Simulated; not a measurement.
# Run report: Fe₂As, single-point calculation

System: Fe₂As (P4/nmm, 6 atoms in the cell).
Method: DFT PBEsol, scalar-relativistic, plane waves, PAW, no spin polarisation.

The structure derives from an entry of the Crystallography Open Database. It belongs to a series of runs on one base structure; here: no spin polarisation. Figures and captions count atoms from 1; the log counts them from 0 in places.

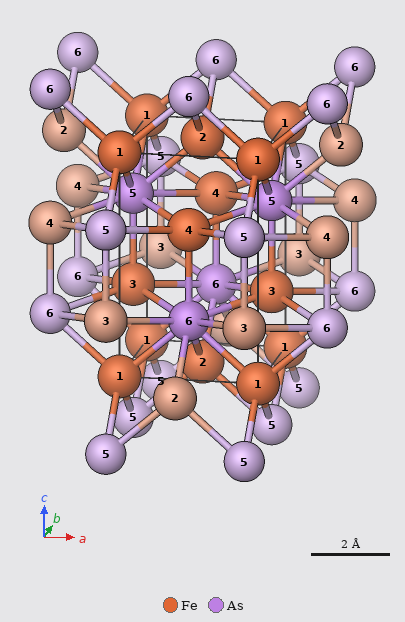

Fig. 1: The structure (ball-and-stick view of the cell of the calculation, seen slightly off an axis; neighbours outside the cell are drawn fainter; atoms are numbered from 1 in the order of the input).

**Input**
```yaml
crystal:
  lattice:
    - [3.627, 0.0, 0.0]
    - [0.0, 3.627, 0.0]
    - [0.0, 0.0, 5.973]
  atoms:
    - { symbol: Fe, position: [0.0, 0.0, 0.0] }
    - { symbol: Fe, position: [0.5, 0.5, 0.0] }
    - { symbol: Fe, position: [0.0, 0.5, 0.33] }
    - { symbol: Fe, position: [0.5, 0.0, 0.67] }
    - { symbol: As, position: [0.0, 0.5, 0.735] }
    - { symbol: As, position: [0.5, 0.0, 0.265] }
basis:
  ecutwfc: 420
kpoints:
  mp_grid: { grid: [10, 10, 6] }
hamiltonian:
  xc: pbesol
scf:
  occupations: { method: gaussian, width: 0.1 }
  lower_state_search: "off"
output:
  forces: true
  stress: true
  eigenvalues: true
  write_density: true
  write_potential: true
  elf: true
  volumetric_format: npy
```

Run on 1 thread of Arm Neoverse V2, 24 GiB of memory available, shared host.

Launch command:
```bash
dft run input.yaml --threads 1 --pin off --max-ram 2560MiB --backend cpu --events-out ev --progress --plain --runs-dir out
```

**What the program printed**
```
Engine: dft, aarch64-unknown-linux-gnu
Pseudopotentials: kind: paw
Pseudopotential: Fe, paw, valence charge 16, recommended cutoff 420 eV (normal), Fe.paw
Pseudopotential: As, paw, valence charge 15, recommended cutoff 420 eV (normal), As.paw
Functional definition: PBEsol
  exchange = pbesol_x
  correlation = pbesol_c
Crystal: 6 atoms, lattice volume = 78.576 Å³
Basis set: ecut = 420 eV, 1523 PW (Γ), exchange–correlation on 50×50×80 points (8 copies of the dense FFT grid, shifted against one another)
Bands: 57, of which v1, the nominal top of the filled ones, is band 47 counted from 1 (46 counted from 0)
Symmetry: 16 space group operations
Space group: P4/nmm (ITA 129), of the structure as read, at distance tolerance 4.3e-5 Å
k-points: 84 of 600
Non-local potential: Fe, projectors of the file, l = 0: 3, l = 1: 2, l = 2: 3, l = 3: 1
Non-local potential: As, projectors of the file, l = 0: 2, l = 1: 2, l = 2: 3, l = 3: 1
PAW form: soft (Blöchl's): semilocal exchange-correlation on the pseudo side does not see the compensation charge
PAW frozen core: Fe, regenerated for the run's functional, and the local potential with it (the file was generated under x = pbe(κ = 0.804, μ = 0.2195149727645171), c = pbe(β = 0.06672455060314922))
PAW frozen core: As, regenerated for the run's functional, and the local potential with it (the file was generated under x = pbe(κ = 0.804, μ = 0.2195149727645171), c = pbe(β = 0.06672455060314922))
PAW one-centre angular grid: Fe, 590 points (default); XC on 64 Gauss nodes
PAW one-centre angular grid: As, 590 points (default); XC on 64 Gauss nodes
Initial density: superposition of atomic densities (neutral atoms: chi_scale 0, normalization atom), corrected by the library's trained network
Initial wavefunctions: pseudopotential atomic-orbital guess
Functional: x = pbesol(κ = 0.804, μ = 0.12345679012345678), c = pbesol(β = 0.046)
SCF iter   1: F=—  HF=-27421.067975 eV  |F-HF|=—  |Δ(HF+E_count)|=         —  Δρ=1.72e-2  dr2=1.47e-1  ethr=1.77e-3  ⟨swp⟩=5.5  Hψ=15767  notcnv=0  defer=4
preconditioner: auto → Kerker (q_TF=auto, 2.811 Å⁻¹)  [metal: Δε(μ)=0.004 eV  Ē_g=5.661 eV  σ=0.100 eV  W_gap=0.02  n_scr=36 (ndim 8)  ℏωp=27.1 eV  f_vac=0.000  D(μ)=16.56/eV (n_scr^D=302)]
SCF iter   2: F=—  HF=-27421.044893 eV  |F-HF|=—  |Δ(HF+E_count)|=   2.31e-2  Δρ=5.54e-3  dr2=1.60e-2  ethr=1.56e-4  ⟨swp⟩=2.0  Hψ=7218  notcnv=0  defer=170
SCF iter   3: F=—  HF=-27421.042399 eV  |F-HF|=—  |Δ(HF+E_count)|=   2.49e-3  Δρ=1.38e-3  dr2=1.23e-3  ethr=1.70e-5  ⟨swp⟩=2.0  Hψ=5064  notcnv=0  defer=170
SCF iter   4: F=—  HF=-27421.042232 eV  |F-HF|=—  |Δ(HF+E_count)|=   1.67e-4  Δρ=3.01e-4  dr2=5.26e-5  ethr=1.30e-6  ⟨swp⟩=2.0  Hψ=6022  notcnv=0  defer=170
SCF iter   5: F=—  HF=-27421.042227 eV  |F-HF|=—  |Δ(HF+E_count)|=   5.27e-6  Δρ=1.26e-4  dr2=8.42e-6  ethr=5.59e-8  ⟨swp⟩=2.0  Hψ=7399  notcnv=0  defer=170
SCF iter   6: F=—  HF=-27421.042220 eV  |F-HF|=—  |Δ(HF+E_count)|=   6.85e-6  Δρ=3.42e-5  dr2=8.38e-7  ethr=8.95e-9  ⟨swp⟩=2.0  Hψ=7070  notcnv=0  defer=170
SCF iter   7: F=—  HF=-27421.042220 eV  |F-HF|=—  |Δ(HF+E_count)|=   1.94e-7  Δρ=1.92e-5  dr2=1.87e-7  ethr=1.06e-10  ⟨swp⟩=12.7  Hψ=36647  notcnv=0
SCF iter   8: F=-27421.042220 eV  HF=-27421.042220 eV  |F-HF|=9.44e-8  |Δ(HF+E_count)|=   1.51e-9  Δρ=1.97e-5  dr2=8.83e-8  ethr=1.06e-10  ⟨swp⟩=7.7  Hψ=29991  notcnv=0
SCF 1 converged in 8 iterations: F = -27421.042220 eV  dr2 = 8.83e-8
  greatest PAW one-centre occupation: 1.001 electrons in one spin orbital (limit 2), on the Fe atom at site 3 (counted from 0), in its partial waves of l = 1
SCF converged after 8 iterations
Free energy (F): -27421.042220 eV
Harris-Foulkes:  -27421.042220 eV  (|F-HF|=9.44e-8)
Internal energy: -27420.957767 eV  (E = F + TS)
E sigma→0 (E₀):  -27420.999994 eV
Entropy (-TS):   -0.084453 eV (-14.075 meV/atom)
Fermi energy:    16.881514 eV
--- Per-component energies (eV) ---
  E_band       = -1230.282139
  E_kinetic    = 1619.764097
  E_local      = -11882.750488  (includes V_loc(G=0)·N_el)
  E_nonlocal   = -453.509638
  E_hartree    = 5493.797384
  E_xc         = -626.311609
  E_vxc        = -765.197959  (∫ρ·V_xc dr)
  E_paw        = -8930.035400  (= ΣΔE_a)
  E_vpaw       = -736.183692  (= ΣTr[D̂ρ^β])
  E_aug_tail   = 0.003470  (compensation charges beyond the density's cutoff)
  E_ewald      = -12644.565247
  E_core_change = 2.649664  (= ΣΔE_core)
  E_smearing   = -0.084453  (= −TS)
  E_closure    = -0.000000  (closes the sum)
  Σ components = -27421.042220   (vs F -27421.042220, Δ=0.00e0)
--- Forces (eV/Å), atoms counted from 1 ---
  atom   1  Fe     0.00000000     0.00000000     0.00000000
  atom   2  Fe     0.00000000     0.00000000     0.00000000
  atom   3  Fe     0.00000000     0.00000000     0.02686652
  atom   4  Fe     0.00000000     0.00000000    -0.02686652
  atom   5  As     0.00000000     0.00000000    -0.07054105
  atom   6  As     0.00000000     0.00000000     0.07054105
  max |Σ_I F_I| component: 0.00e0 eV/Å
--- Stress (GPa, compression-positive) ---
      -16.865315       0.000000       0.000000
        0.000000     -16.865315       0.000000
        0.000000       0.000000     -25.163153
  P = ⅓ Tr σ = -19.6313 GPa (-196.313 kbar)
--- Band table (eV; the first three rows and the last of 84) ---
  k-point 0: bands = ["-69.6783", "-69.6347", "-69.4974", "-69.4969", "-35.9802", "-35.9516", "-35.9516", "-35.9161", "-35.7958", "-35.7731", "-35.7731", "-35.7663", "-35.6961", "-35.6961", "-35.6891", "-35.6891", "-19.1639", "-19.1614", "-19.1603", "-19.1594", "-19.1384", "-19.1384", "-19.1375", "-19.1375", "-19.1325", "-19.1319", "3.1911", "4.8951", "10.0280", "12.5484", "12.8463", "12.8463", "14.0041", "14.0045", "14.3862", "14.3862", "14.4809", "14.6427", "15.3306", "15.3306", "15.4443", "15.8867", "16.0977", "16.3236", "16.7831", "16.7831", "16.8784", "16.8784", "16.9524", "17.1809", "17.9119", "19.0087", "19.3627", "19.3908", "19.3908", "21.7152", "23.8333"]
  k-point 1: bands = ["-69.6783", "-69.6347", "-69.4977", "-69.4966", "-35.9803", "-35.9516", "-35.9516", "-35.9161", "-35.7942", "-35.7732", "-35.7732", "-35.7678", "-35.6959", "-35.6959", "-35.6892", "-35.6892", "-19.1638", "-19.1616", "-19.1603", "-19.1594", "-19.1386", "-19.1386", "-19.1372", "-19.1372", "-19.1325", "-19.1319", "3.2803", "4.7432", "10.1752", "12.3401", "12.8588", "12.8588", "14.0106", "14.0758", "14.3786", "14.3786", "14.4485", "14.9111", "15.3052", "15.3266", "15.3266", "15.8229", "16.1557", "16.2683", "16.4465", "16.4465", "17.0098", "17.1809", "17.2854", "17.2854", "17.9119", "18.7897", "19.2955", "19.2955", "19.8633", "21.5508", "23.7594"]
  k-point 2: bands = ["-69.6783", "-69.6347", "-69.4981", "-69.4962", "-35.9805", "-35.9515", "-35.9515", "-35.9161", "-35.7902", "-35.7734", "-35.7734", "-35.7717", "-35.6955", "-35.6955", "-35.6895", "-35.6895", "-19.1635", "-19.1618", "-19.1601", "-19.1596", "-19.1389", "-19.1389", "-19.1370", "-19.1370", "-19.1324", "-19.1318", "3.5361", "4.3687", "10.5712", "11.7979", "12.8853", "12.8853", "14.0229", "14.2797", "14.3491", "14.3491", "14.7279", "14.9842", "15.1848", "15.3816", "15.3816", "15.7359", "16.1022", "16.1022", "16.1468", "16.2307", "17.1071", "17.1805", "17.8133", "17.8133", "17.9119", "18.5516", "19.0022", "19.0022", "20.7032", "21.2358", "23.6472"]
  k-point 83: bands = ["-69.6558", "-69.6558", "-69.4973", "-69.4973", "-35.9840", "-35.9840", "-35.9472", "-35.9472", "-35.7788", "-35.7788", "-35.7511", "-35.7511", "-35.6959", "-35.6959", "-35.6943", "-35.6943", "-19.1618", "-19.1618", "-19.1559", "-19.1559", "-19.1391", "-19.1391", "-19.1391", "-19.1391", "-19.1292", "-19.1292", "5.4829", "5.4829", "10.9223", "10.9223", "11.9293", "11.9293", "12.6681", "12.6681", "14.0914", "14.0914", "14.7057", "14.7057", "14.9918", "14.9918", "16.1070", "16.1070", "16.1274", "16.1274", "16.2579", "16.2579", "16.9319", "16.9319", "16.9973", "16.9973", "17.2606", "17.2606", "18.1611", "18.1611", "22.3747", "22.3747", "22.7015"]
```

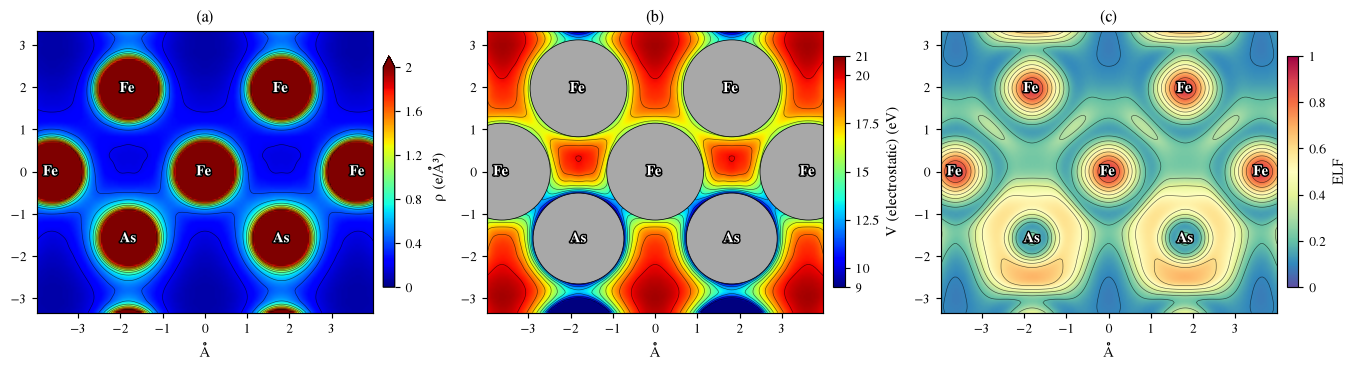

Fig. 2: (a) valence charge density (pseudo); (b) electrostatic potential energy of an electron; (c) electron localisation function on the (010) plane of the conventional cell. Grey discs, where drawn, cover atomic cores. Atoms in the plane: Fe and As. Fe–As (2.41 Å): ρ is about 0.46 e/Å³ halfway; the ELF is about 0.40 at the midpoint. Away from the nuclei the density in this plane falls to 0.07 e/Å³ at its lowest. The strong features right at Fe lie inside the PAW spheres (semicore, d or f shells) and say nothing about bonding. Outside the cores the potential energy rises away from the atoms and is highest about 2.1 Å from the nearest atoms; outside the discs it spans about 11 eV, and its zero is arbitrary. The fields are those of the smooth PAW valence density.

**Results in brief**

- outcome: converged
- space group (tolerance 0.01 Å): P4/nmm (129)
- electrons treated: 94
- free energy: −27421.0422 eV
- Fermi energy: 16.882 eV
- gap on the k-point mesh: none (metallic)
- pressure: −19.63 GPa
- largest force (length of the vector): 0.071 eV/Å
- wall time: 31 s
- peak memory: 0.52 GiB

**Remarks**

The run has no spin polarisation, so a magnetic state may lie lower. The cell is under a tension of 19.6 GPa at this level, so it is not at its equilibrium volume.
